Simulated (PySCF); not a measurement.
**OCS (carbonyl sulfide) at 3 levels**

Aim: a comparison of 3 runs (PBE0/def2-TZVP, SVWN5/def2-TZVP, wB97X/def2-TZVP) of OCS (carbonyl sulfide). Input form: a Python script.

The results are computed with PySCF 2.14.0.

1 further run of the same task is left out (set aside as unsound or not needed).

**1. The molecule**

OCS has 3 atoms, charge 0, and is taken as a singlet. SMILES: `O=C=S`. The coordinates come from a PBE0-D4/def2-TZVP relaxation.

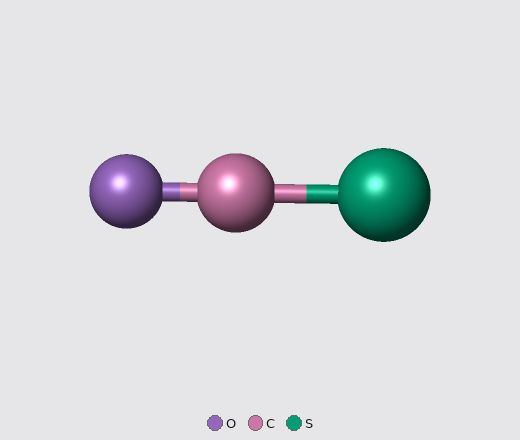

Viewed from a chosen angle; oxygen purple, carbon pink, sulfur teal.

**2. A single-point energy at PBE0/def2-TZVP (run 1)**

Input file job.py:

```python
# O=C=S
from pyscf import gto, dft

molecule = gto.M(
    atom='O 0.921990 0.684410 0.582150; C 0.096740 0.071800 0.061080; S -1.018720 -0.756210 -0.643230',
    max_memory=1860,
    charge=0,
    verbose=4,
    basis='def2-tzvp',
)

mf = dft.RKS(molecule, xc='pbe0')
mf.conv_tol = 1e-10
mf.grids.level = 5
mf.kernel()
if not mf.converged:
    mf = mf.newton().run(mf.mo_coeff, mf.mo_occ)

energy = mf.e_tot
print('E = %.10f Eh' % energy)
```

The run is started by

```console
$ OMP_NUM_THREADS=1 python job.py
```

The program printed:

```text
PySCF version 2.14.0

[INPUT] num. atoms = 3
[INPUT] num. electrons = 30
[INPUT] charge = 0
[INPUT] spin (= nelec alpha-beta = 2S) = 0
[INPUT] symmetry False subgroup None
[INPUT] Mole.unit = angstrom
[INPUT] Symbol           X                Y                Z      unit          X                Y                Z       unit  Magmom
[INPUT]  1 O      0.921990000000   0.684410000000   0.582150000000 AA    1.742308589588   1.293347456914   1.100104063416 Bohr   0.0
[INPUT]  2 C      0.096740000000   0.071800000000   0.061080000000 AA    0.182812105290   0.135682335744   0.115424471688 Bohr   0.0
[INPUT]  3 S     -1.018720000000  -0.756210000000  -0.643230000000 AA   -1.925101797617  -1.429029792657  -1.215528535104 Bohr   0.0

nuclear repulsion = 79.6549959314454
number of shells = 35
number of NR pGTOs = 155
number of NR cGTOs = 99
basis = def2-tzvp
ecp = {}

******** <class 'pyscf.dft.rks.RKS'> ********
method = RKS
initial guess = minao
damping factor = 0
level_shift factor = 0
DIIS = <class 'pyscf.scf.diis.CDIIS'>
diis_start_cycle = 1
diis_space = 8
diis_damp = 0
SCF conv_tol = 1e-10
SCF conv_tol_grad = None
SCF max_cycles = 50
direct_scf = True
direct_scf_tol = 1e-13
XC library pyscf.dft.libxc version 7.0.0
    S. Lehtola, C. Steigemann, M. J.T. Oliveira, and M. A.L. Marques.,  SoftwareX 7, 1–5 (2018)
XC functionals = pbe0
radial grids:
    Treutler-Ahlrichs [JCP 102, 346 (1995); DOI:10.1063/1.469408] (M4) radial grids

becke partition: Becke, JCP 88, 2547 (1988); DOI:10.1063/1.454033
pruning grids: <function nwchem_prune>
grids dens level: 5
symmetrized grids: False
atomic radii adjust function: <function treutler_atomic_radii_adjust>
small_rho_cutoff = 0
Set gradient conv threshold to 1e-05
Initial guess from minao.
tot grids = 129008
init E= -511.801042383537
  HOMO = -0.326363411398758  LUMO = -0.0617936706380547  gap/eV = 7.19931
cycle= 1 E= -511.266222370733  delta_E= 0.535  |g|= 0.621  |ddm|= 1.81
  HOMO = -0.296499146540283  LUMO = -0.0256332007594622  gap/eV = 7.37064
cycle= 2 E= -510.947930282409  delta_E= 0.318  |g|= 1.45  |ddm|= 0.853
  HOMO = -0.30697763092929  LUMO = -0.0316563177558607  gap/eV = 7.49187
cycle= 3 E= -511.330012419692  delta_E= -0.382  |g|= 0.159  |ddm|= 0.661
  HOMO = -0.318189703004809  LUMO = -0.025368634083509  gap/eV = 7.96807
cycle= 4 E= -511.335470436517  delta_E= -0.00546  |g|= 0.0863  |ddm|= 0.172
  HOMO = -0.320418589066317  LUMO = -0.0317578535466117  gap/eV = 7.85486
cycle= 5 E= -511.337403708852  delta_E= -0.00193  |g|= 0.0121  |ddm|= 0.0565
  HOMO = -0.318453818605112  LUMO = -0.0298435360911983  gap/eV = 7.85349
cycle= 6 E= -511.337435338729  delta_E= -3.16e-05  |g|= 0.00321  |ddm|= 0.0114
  HOMO = -0.31851365426527  LUMO = -0.029974861094362  gap/eV = 7.85154
cycle= 7 E= -511.337438049231  delta_E= -2.71e-06  |g|= 0.000118  |ddm|= 0.00222
  HOMO = -0.318522284116584  LUMO = -0.0299799093487998  gap/eV = 7.85164
cycle= 8 E= -511.337438052054  delta_E= -2.82e-09  |g|= 3.26e-05  |ddm|= 0.000122
  HOMO = -0.318523651359537  LUMO = -0.0299815920844958  gap/eV = 7.85163
cycle= 9 E= -511.337438052311  delta_E= -2.57e-10  |g|= 5.49e-06  |ddm|= 2.68e-05
  HOMO = -0.318522870575999  LUMO = -0.0299809623218646  gap/eV = 7.85163
cycle= 10 E= -511.337438052319  delta_E= -8.19e-12  |g|= 1.11e-06  |ddm|= 5.21e-06
  HOMO = -0.31852309518269  LUMO = -0.0299812137404394  gap/eV = 7.85162
Extra cycle  E= -511.337438052321  delta_E= -2.05e-12  |g|= 1.64e-06  |ddm|= 1.34e-06
converged SCF energy = -511.337438052321
E = -511.3374380523 Eh
```

It took 9.3 s on 1 thread of Arm Neoverse V2, shared host; peak memory 0.48 GiB.

**3. The energy at SVWN5/def2-TZVP (run 2)**

Input file input.py:

```python
# O=C=S
from pyscf import gto, dft

molecule = gto.Mole()
molecule.atom = 'O 0.921990 0.684410 0.582150; C 0.096740 0.071800 0.061080; S -1.018720 -0.756210 -0.643230'
molecule.verbose = 3
molecule.basis = 'def2-tzvp'
molecule.max_memory = 1860
molecule.build()

myscf = dft.RKS(molecule, xc='svwn')
myscf.conv_tol = 1e-10
myscf.grids.level = 5
myscf.kernel()
if not myscf.converged:
    myscf = myscf.newton().run(myscf.mo_coeff, myscf.mo_occ)

e_tot = myscf.e_tot
print('Final energy', e_tot)
```

The run is started by

```console
$ OMP_NUM_THREADS=1 python input.py
```

The program printed:

```text
converged SCF energy = -509.371603719147
Final energy -509.3716037191469
```

Wall time 6.3 s (1 thread of Arm Neoverse V2, shared host); peak memory 0.32 GiB.

**4. The energy at wB97X/def2-TZVP (run 3)**

Input file calc.py:

```python
from pyscf import gto, dft

molecule = gto.Mole()
molecule.atom = '''
O        0.921990       0.684410       0.582150
C        0.096740       0.071800       0.061080
S       -1.018720      -0.756210      -0.643230
'''
molecule.max_memory = 1860
molecule.verbose = 3
molecule.basis = 'def2-tzvp'
molecule.build()

calc0 = dft.RKS(molecule)
calc0.xc = 'wb97x'
calc0.conv_tol = 1e-10
calc0.grids.level = 5
calc0.kernel()
if not calc0.converged:
    calc0 = calc0.newton().run(calc0.mo_coeff, calc0.mo_occ)

e_tot = calc0.e_tot
print(f'total energy: {e_tot:.8f} hartree')
```

The run is started by

```console
$ OMP_NUM_THREADS=1 python calc.py
```

The program printed:

```text
converged SCF energy = -511.563048479903
total energy: -511.56304848 hartree
```

Wall time 15 s (1 thread of Arm Neoverse V2, shared host); peak memory 0.48 GiB.

**5. Overview of the runs**

```
run            level  energy (Eh)  dipole moment (D)  HOMO energy (eV)  LUMO energy (eV)  wall time
  1   PBE0/def2-TZVP  -511.337438               0.70             -8.67             -0.82      9.3 s
  2  SVWN5/def2-TZVP  -509.371604               0.76             -7.61             -2.02      6.3 s
  3  wB97X/def2-TZVP  -511.563048               0.61            -10.95              1.42       15 s
```

**6. Results**

| quantity | value |
| --- | --- |
| run 3: total energy | -511.56305 Eh |
| run 3: dipole moment | 0.61 D |
| run 3: HOMO energy | -10.95 eV |
| run 3: LUMO energy | 1.42 eV |
| run 3: HOMO–LUMO gap | 12.37 eV |

**Reading.** The dipole moment (its size) runs from 0.61 D (wB97X/def2-TZVP) to 0.76 D (SVWN5/def2-TZVP). The HOMO–LUMO gap runs from 5.59 eV (SVWN5/def2-TZVP) to 12.37 eV (wB97X/def2-TZVP). Totals of different functionals can't be ranked against each other. All runs together took 30 s, the longest 15 s.
